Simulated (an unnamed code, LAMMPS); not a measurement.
## Amorphous Ga2O3 (100 atoms): a short ab initio trajectory

How do the atoms of amorphous Ga2O3 (100 atoms) move, and what local order do they keep?

Program: the unnamed code. Level of theory: Kohn-Sham DFT, PBE, PAW (set soft_2), plane waves. Results are calculated unless marked as measured.

**What experiment says.** The optical band gap of a magnetron-sputtered, nitrogen-annealed Ga2O3 film, amorphous by X-ray diffraction but with some nanocrystallites and oxygen deficiency, was obtained from its UV-visible transmittance (“Ultra‐High Performance Amorphous Ga2O3 Photodetector Arrays for Solar‐Blind Imaging”, 2021, PMC8529488): optical gap 4.98 eV.

## Step 1: Starting point

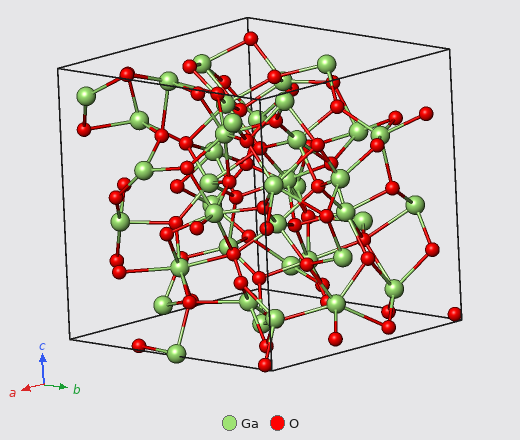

The cell as given, slightly off an axis (gallium green, oxygen red). Bonds to atoms that aren't drawn are left out. Some periodic images of atoms are drawn too.

The cell holds 100 atoms: 40 Ga and 60 O. Cell: a = 10.056 Å, b = 10.056 Å, c = 10.056 Å, α = 90.0°, β = 90.0°, γ = 90.0°. 100 atoms (40 Fe, 60 O) placed at random at 4.44 g/cm³, melted at 5000 K for 10 ps at fixed volume with the Morse and Coulomb pair potential with partial charges (Pedone, Malavasi, Menziani, Cormack and Segre, J. Phys. Chem. B 110, 11780 (2006)). Quenched from 5000 K to 300 K at 200 K/ps and fixed volume, held 10 ps at zero pressure, then minimised at fixed cell. Then Fe was replaced by Ga and the cell scaled by 1.003 (the potential has no terms for the new elements, so the cell is a start for a DFT relaxation).

Before any run, some limits are plain. The quench rate of 200 K/ps is orders of magnitude faster than experiment, which tends to freeze in extra defects. The network of bonds at the start is that of the classical potential that made the cell. The Brillouin zone is sampled at Γ only, in a cell whose shortest periodic width is 10 Å.

## Step 2: The classical run that made the cell

A classical potential makes the cell.

This step: classical MD, Morse and Coulomb pair potential with partial charges (Pedone, Malavasi, Menziani, Cormack and Segre, J. Phys. Chem. B 110, 11780 (2006)) (LAMMPS 22 Jul 2025 - Update 4).

in.lmp

```
# melt-quench of Fe40O60
units metal
atom_style charge
boundary p p p
region box block 0 10.6133 0 10.6133 0 10.6133
create_box 2 box
mass 1 55.8450   # Fe
mass 2 15.9990   # O
create_atoms 1 random 40 525667 NULL overlap 1.5 maxtry 2000
create_atoms 2 random 60 525674 NULL overlap 1.5 maxtry 2000
pair_style hybrid/overlay pedone 5.5 coul/long 8.0
pair_coeff * * coul/long
pair_coeff 1 2 pedone 0.418981 1.620376 2.382183 2   # Fe-O
pair_coeff 2 2 pedone 0.042395 1.379316 3.618701 22   # O-O
set type 1 charge 1.8
set type 2 charge -1.2
kspace_style pppm 1.0e-4
neigh_modify delay 0 every 1 check yes
thermo_style custom step time temp pe press density
thermo_modify norm yes
timestep 0.002
thermo 100
min_style cg
minimize 1e-4 1e-4 200 2000
reset_timestep 0
velocity all create 5000 525668 mom yes dist gaussian
fix lim all nve/limit 0.05
fix lan all langevin 5000 5000 0.2 525669 zero yes
thermo 500
run 1000 post no
unfix lim
unfix lan
thermo 833
fix md all nvt temp 5000 5000 0.2
run 5000 post no
unfix md
thermo 1175
fix md all nvt temp 5000 300 0.2
run 11750 post no
unfix md
thermo 1666
fix md all npt temp 300 300 0.2 iso 0 0 2
run 5000 post no
unfix md
thermo 100
min_style cg
minimize 0 1e-3 2000 20000
write_dump all custom glass.dump id type xs ys zs modify sort id
```

Launch:

```
> lmp -in in.lmp -log none -nocite
```

Numbers of over 12 decimals in the logs are rounded to 6 here.

The log of the run:

```text
LAMMPS (22 Jul 2025 - Update 4)
Created orthogonal box = (0 0 0) to (10.6133 10.6133 10.6133)
Created 40 atoms
Created 60 atoms
PPPM initialization ...
  G vector (1/distance) = 0.38486311
  grid = 12 12 12
  estimated relative force accuracy = 4.7705774e-05
   Step          Time           Temp          PotEng         Press         Density
         0   0              0             -2.6254022      699915.94      4.4360588
        69   0.138          0             -13.101578     -142884.46      4.4360588
Minimization stats:
  Stopping criterion = energy tolerance
[... 37 lines left out ...]
     21658   43.316         311.43507     -13.330945      11825.061      5.3033108
     22750   45.5           349.86599     -13.332136     -6654.977       5.2626472
   Step          Time           Temp          PotEng         Press         Density
     22750   45.5           349.86599     -13.332127     -6647.8326      5.2626472
     22760   45.52          349.86599     -13.36786      -15245.72       5.2626472
Minimization stats:
  Stopping criterion = linesearch alpha is zero
  Energy initial, next-to-last, final =
     -13.3321265529782  -13.3678596698302  -13.3678596698302
  Force two-norm initial, final = 11.307719 0.64292373
  Iterations, force evaluations = 10 55
```

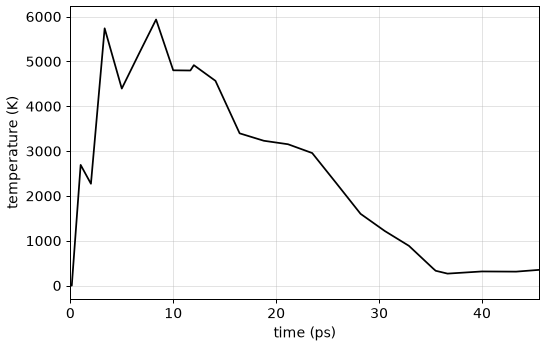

Temperature, plotted against time.

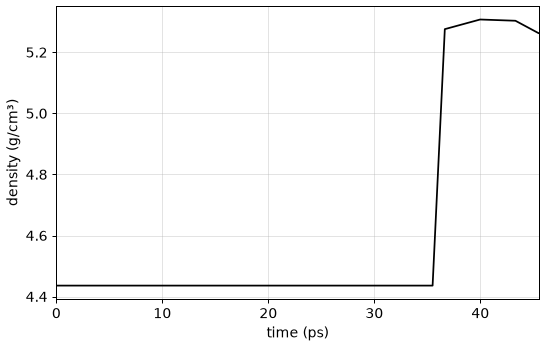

Density, plotted against time.

## Step 3: Single point at the start

A single point comes first, to see the forces before anything moves.

input.yaml

```yaml
crystal:
  lattice:
    - [10.05578, 0.0, 0.0]
    - [0.0, 10.05578, 0.0]
    - [0.0, 0.0, 10.05578]
  atoms:
    - { symbol: Ga, position: [0.61396, 0.10328, 0.06539] }
    - { symbol: Ga, position: [0.80453, 0.86406, 0.63278] }
    - { symbol: Ga, position: [0.92691, 0.33734, 0.64869] }
    - { symbol: Ga, position: [0.5072, 0.48962, 0.0223] }
    - { symbol: Ga, position: [0.72167, 0.55081, 0.77009] }
    - { symbol: Ga, position: [0.97923, 0.11581, 0.90678] }
    - { symbol: Ga, position: [0.45965, 0.3118, 0.80366] }
    - { symbol: Ga, position: [0.30507, 0.73795, 0.42522] }
    - { symbol: Ga, position: [0.98509, 0.51412, 0.00398] }
    - { symbol: Ga, position: [0.17098, 0.83478, 0.12774] }
    - { symbol: Ga, position: [0.52266, 0.92588, 0.6114] }
    - { symbol: Ga, position: [0.69921, 0.10757, 0.76416] }
    - { symbol: Ga, position: [0.76808, 0.32826, 0.94765] }
    - { symbol: Ga, position: [0.78815, 0.36192, 0.2676] }
    - { symbol: Ga, position: [0.81617, 0.10179, 0.41131] }
    - { symbol: Ga, position: [0.0365, 0.0633, 0.63662] }
    - { symbol: Ga, position: [0.02174, 0.55149, 0.31715] }
    - { symbol: Ga, position: [0.57662, 0.65336, 0.42326] }
    - { symbol: Ga, position: [0.35485, 0.14166, 0.58927] }
    - { symbol: Ga, position: [0.31219, 0.06097, 0.89485] }
    - { symbol: Ga, position: [0.95655, 0.81844, 0.88643] }
    - { symbol: Ga, position: [0.23222, 0.60595, 0.94175] }
    - { symbol: Ga, position: [0.10274, 0.26062, 0.13398] }
    - { symbol: Ga, position: [0.75343, 0.66384, 0.17054] }
    - { symbol: Ga, position: [0.02424, 0.81732, 0.40781] }
    - { symbol: Ga, position: [0.29064, 0.44063, 0.5083] }
    - { symbol: Ga, position: [0.89222, 0.92355, 0.16426] }
    - { symbol: Ga, position: [0.22335, 0.84943, 0.70551] }
    - { symbol: Ga, position: [0.41917, 0.62072, 0.69969] }
    - { symbol: Ga, position: [0.0659, 0.59088, 0.66037] }
    - { symbol: Ga, position: [0.45348, 0.81154, 0.12258] }
    - { symbol: Ga, position: [0.81475, 0.57127, 0.49707] }
    - { symbol: Ga, position: [0.06966, 0.27331, 0.42173] }
    - { symbol: Ga, position: [0.28694, 0.52543, 0.21878] }
    - { symbol: Ga, position: [0.41112, 0.24795, 0.25994] }
    - { symbol: Ga, position: [0.17527, 0.3308, 0.83651] }
    - { symbol: Ga, position: [0.65613, 0.79432, 0.90662] }
    - { symbol: Ga, position: [0.57969, 0.97672, 0.33706] }
    - { symbol: Ga, position: [0.24307, 0.01534, 0.3565] }
    - { symbol: Ga, position: [0.58115, 0.3293, 0.5365] }
    - { symbol: O, position: [0.14984, 0.45776, 0.09463] }
    - { symbol: O, position: [0.07585, 0.94218, 0.26745] }
    - { symbol: O, position: [0.19179, 0.19624, 0.98046] }
    - { symbol: O, position: [0.00261, 0.97029, 0.01882] }
    - { symbol: O, position: [0.95907, 0.22264, 0.26654] }
    - { symbol: O, position: [0.69584, 0.5436, 0.32109] }
    - { symbol: O, position: [0.95533, 0.30068, 0.00286] }
    - { symbol: O, position: [0.37242, 0.97453, 0.71191] }
    - { symbol: O, position: [0.17583, 0.13022, 0.50862] }
    - { symbol: O, position: [0.17261, 0.42327, 0.3462] }
    - { symbol: O, position: [0.50112, 0.09776, 0.21692] }
    - { symbol: O, position: [0.54474, 0.18733, 0.65983] }
    - { symbol: O, position: [0.68727, 0.25548, 0.40029] }
    - { symbol: O, position: [0.56545, 0.65877, 0.80096] }
    - { symbol: O, position: [0.3378, 0.65795, 0.09117] }
    - { symbol: O, position: [0.91136, 0.42224, 0.42133] }
    - { symbol: O, position: [0.92552, 0.19073, 0.53172] }
    - { symbol: O, position: [0.02621, 0.23089, 0.76713] }
    - { symbol: O, position: [0.80784, 0.74271, 0.78274] }
    - { symbol: O, position: [0.30205, 0.71688, 0.81105] }
    - { symbol: O, position: [0.46141, 0.75593, 0.55197] }
    - { symbol: O, position: [0.34561, 0.45245, 0.89864] }
    - { symbol: O, position: [0.40039, 0.57326, 0.3761] }
    - { symbol: O, position: [0.29717, 0.91883, 0.01939] }
    - { symbol: O, position: [0.67828, 0.99848, 0.51072] }
    - { symbol: O, position: [0.99337, 0.65144, 0.48544] }
    - { symbol: O, position: [0.23108, 0.17972, 0.25593] }
    - { symbol: O, position: [0.8135, 0.79957, 0.03335] }
    - { symbol: O, position: [0.29923, 0.22934, 0.74172] }
    - { symbol: O, position: [0.15693, 0.68039, 0.28848] }
    - { symbol: O, position: [0.76505, 0.12347, 0.94994] }
    - { symbol: O, position: [0.75766, 0.02037, 0.24696] }
    - { symbol: O, position: [0.13744, 0.00011, 0.7871] }
    - { symbol: O, position: [0.88678, 0.51423, 0.6712] }
    - { symbol: O, position: [0.48502, 0.16512, 0.92922] }
    - { symbol: O, position: [0.05316, 0.76659, 0.72868] }
    - { symbol: O, position: [0.07355, 0.70756, 0.01041] }
    - { symbol: O, position: [0.1935, 0.86941, 0.50804] }
    [... 16 atom lines left out ...]
    - { symbol: O, position: [0.90386, 0.51227, 0.17841] }
    - { symbol: O, position: [0.65247, 0.49725, 0.5741] }
    - { symbol: O, position: [0.771, 0.28402, 0.74148] }
    - { symbol: O, position: [0.42282, 0.43897, 0.64798] }
    - { symbol: O, position: [0.57424, 0.91627, 0.02773] }
    - { symbol: O, position: [0.41842, 0.40084, 0.16316] }
kpoints:
  mp_grid: { grid: [1, 1, 1] }
hamiltonian:
  xc: pbe
scf:
  occupations: { method: fixed }
output:
  forces: true
```

Launch:

```
> dft run input.yaml --threads 4 --pin off --max-ram 8192MiB --backend cpu --events-out ev --progress --plain --runs-dir out
```

The log of the run:

```text
Engine: dft, aarch64-unknown-linux-gnu
Pseudopotentials: kind: paw
Pseudopotential: Ga, paw, valence charge 13, recommended cutoff 420 eV (normal), Ga.paw
Pseudopotential: O, paw, valence charge 6, recommended cutoff 420 eV (normal), O.paw
[... 5 lines on functional and potentials left out ...]
Crystal: 100 atoms, lattice volume = 1016.828 Å³
Basis set: ecut = 420 eV, 19933 PW (Γ), exchange–correlation on 144×144×144 points (8 copies of the dense FFT grid, shifted against one another)
Bands: 540, of which v1, the nominal top of the filled ones, is band 440 counted from 1 (439 counted from 0)
Symmetry: 1 space group operations
Space group: P1 (ITA 1), of the structure as read, at distance tolerance 1.0e-4 Å
k-points: 1
[... 5 lines on functional and potentials left out ...]
Initial density: superposition of atomic densities (neutral atoms: chi_scale 0, normalization atom), corrected by the library's trained network
Initial wavefunctions: pseudopotential atomic-orbital guess
Functional: x = pbe(κ = 0.804, μ = 0.219515), c = pbe(β = 0.066725)
SCF iter   1: F=—  HF=-185379.697955 eV  |F-HF|=—  |Δ(HF+E_count)|=         —  Δρ=2.78e-3  dr2=9.93e-2  ethr=1.77e-3  ⟨swp⟩=4.0  Hψ=1535  notcnv=0  defer=98
preconditioner: auto → Resta (q_TF=auto, 2.663 Å⁻¹)  ε∞=4.9  [insulator: Δε(μ)=1.536 eV  Ē_g=17.460 eV  n_scr=340 (ndim 8)  ℏωp=34.5 eV  f_vac=0.028  ε∞_Penn≈4.9]
SCF iter   2: F=—  HF=-185379.682552 eV  |F-HF|=—  |Δ(HF+E_count)|=   1.54e-2  Δρ=1.45e-3  dr2=1.86e-2  ethr=1.13e-5  ⟨swp⟩=2.0  Hψ=1029  notcnv=0  defer=98
SCF iter   3: F=—  HF=-185379.683358 eV  |F-HF|=—  |Δ(HF+E_count)|=   8.06e-4  Δρ=6.01e-4  dr2=5.54e-3  ethr=2.12e-6  ⟨swp⟩=2.0  Hψ=844  notcnv=0  defer=98
SCF iter   4: F=—  HF=-185379.683166 eV  |F-HF|=—  |Δ(HF+E_count)|=   1.92e-4  Δρ=1.92e-4  dr2=3.23e-4  ethr=6.29e-7  ⟨swp⟩=2.0  Hψ=631  notcnv=0  defer=98
SCF iter   5: F=—  HF=-185379.683181 eV  |F-HF|=—  |Δ(HF+E_count)|=   1.52e-5  Δρ=1.01e-4  dr2=8.94e-5  ethr=3.67e-8  ⟨swp⟩=2.0  Hψ=888  notcnv=0  defer=94
SCF iter   6: F=—  HF=-185379.684695 eV  |F-HF|=—  |Δ(HF+E_count)|=   1.51e-3  Δρ=2.79e-5  dr2=6.82e-6  ethr=1.02e-8  ⟨swp⟩=2.0  Hψ=927  notcnv=0  defer=92
SCF iter   7: F=—  HF=-185379.684697 eV  |F-HF|=—  |Δ(HF+E_count)|=   1.58e-6  Δρ=1.48e-5  dr2=1.96e-6  ethr=7.75e-10  ⟨swp⟩=2.0  Hψ=884  notcnv=0  defer=92
SCF iter   8: F=—  HF=-185379.684697 eV  |F-HF|=—  |Δ(HF+E_count)|=   5.16e-7  Δρ=5.17e-6  dr2=2.85e-7  ethr=2.22e-10  ⟨swp⟩=2.0  Hψ=836  notcnv=0  defer=92
SCF iter   9: F=-185379.684697 eV  HF=-185379.684698 eV  |F-HF|=4.74e-8  |Δ(HF+E_count)|=   1.75e-7  Δρ=3.18e-6  dr2=9.09e-8  ethr=1.14e-11  ⟨swp⟩=4.0  Hψ=1797  notcnv=0
SCF 1 converged in 9 iterations: F = -185379.684697 eV  dr2 = 9.09e-8
  greatest PAW one-centre occupation: 0.998 electrons in one spin orbital (limit 2), on the Ga atom at site 31 (counted from 0), in its partial waves of l = 2
SCF converged after 9 iterations
Free energy (F): -185379.684697 eV
Harris-Foulkes:  -185379.684698 eV  (|F-HF|=4.74e-8)
Internal energy: -185379.684697 eV  (E = F + TS)
E sigma→0 (E₀):  -185379.684697 eV
Fermi energy:    9.031482 eV
--- Per-component energies (eV) ---
  E_band       = -548.415266
  E_kinetic    = 15195.458106
  E_local      = -89791.782476  (includes V_loc(G=0)·N_el)
  E_nonlocal   = 20218.901842
  E_hartree    = 40499.465923
  E_xc         = -7120.118635
  E_vxc        = -7898.211374  (∫ρ·V_xc dr)
  E_paw        = -89441.296491  (= ΣΔE_a)
  E_vpaw       = -19271.862250  (= ΣTr[D̂ρ^β])
  E_aug_tail   = 0.143476  (compensation charges beyond the density's cutoff)
  E_ewald      = -74940.456443
  E_smearing   = -0.000000  (= −TS)
  E_closure    = -0.000000  (closes the sum)
  Σ components = -185379.684697   (vs F -185379.684697, Δ=0.00e0)
--- Forces (eV/Å), atoms counted from 1 ---
  atom   1  Ga    -0.23068513     0.64407071    -0.60649341
  atom   2  Ga    -0.29503731    -0.01167351    -0.35247666
  atom   3  Ga    -0.48139542    -0.49071349     0.32547791
  atom   4  Ga    -0.25558822    -0.48519956    -0.09459080
  atom   5  Ga    -0.16621131     0.19589953     0.00465018
  atom   6  Ga    -0.33935609     0.63567845     0.51932264
  atom   7  Ga    -0.11099940    -0.14762312     0.02852135
  atom   8  Ga    -0.41760749    -0.55013596     0.13888025
  atom   9  Ga     0.36362910    -0.62015498     0.65123541
  atom  10  Ga    -0.03435771    -0.07794539     0.63764719
  atom  11  Ga    -0.35090574    -0.29857710    -0.49792920
  atom  12  Ga     0.61256953     0.56040086     0.43096265
  atom  13  Ga     0.31435755    -0.23282967     0.46807148
  atom  14  Ga    -0.00114061     0.11895607     0.37403090
[...]
atom  99  O     -0.23603408    -0.29642984    -0.07503967
  atom 100  O      0.14701947     0.00948421     0.08500659
  max |Σ_I F_I| component: 6.87e-5 eV/Å
```

Elapsed: 31 s, on 4 threads of Arm Neoverse N1, shared host; peak memory 1.6 GiB; 2 min of CPU time.

Numbers from this run:

```
free energy            : -185379.6847 eV
free energy per atom   : -1853.7968 eV/atom
SCF cycles             : 9
r.m.s. force component : 0.3685 eV/Å
longest force          : 1.32 eV/Å
Fermi energy           : 9.031 eV
```

The r.m.s. force component of 0.37 eV/Å sets the starting point.

Neighbours are counted within 2.50 Å (O-Ga).

Length of the force by element and coordination:

```csv
element,coordination,atoms,mean length of the force (eV/Å),spread,least,most
Ga,all,40,0.629,0.254,0.187,1.32
Ga,4,1,0.653,0,0.653,0.653
Ga,5,12,0.748,0.290,0.357,1.32
Ga,6,25,0.560,0.220,0.187,0.97
Ga,7,2,0.766,0.122,0.643,0.888
O,all,60,0.561,0.240,0.143,1.22
O,3,16,0.656,0.320,0.143,1.22
O,4,40,0.524,0.194,0.226,1.01
O,5,4,0.554,0.163,0.373,0.799
```

(Continued in part 2 of 3.)

[Logs are printed without paths, hosts, clocks, repeated set-up lines and the standing remarks that a program may print on its own settings, such as how far it seeks lower states.]

[Hosts, paths, dates, database ids (printed as entryN), source tags and the programs' standing remarks are cut or masked in the printed files.]
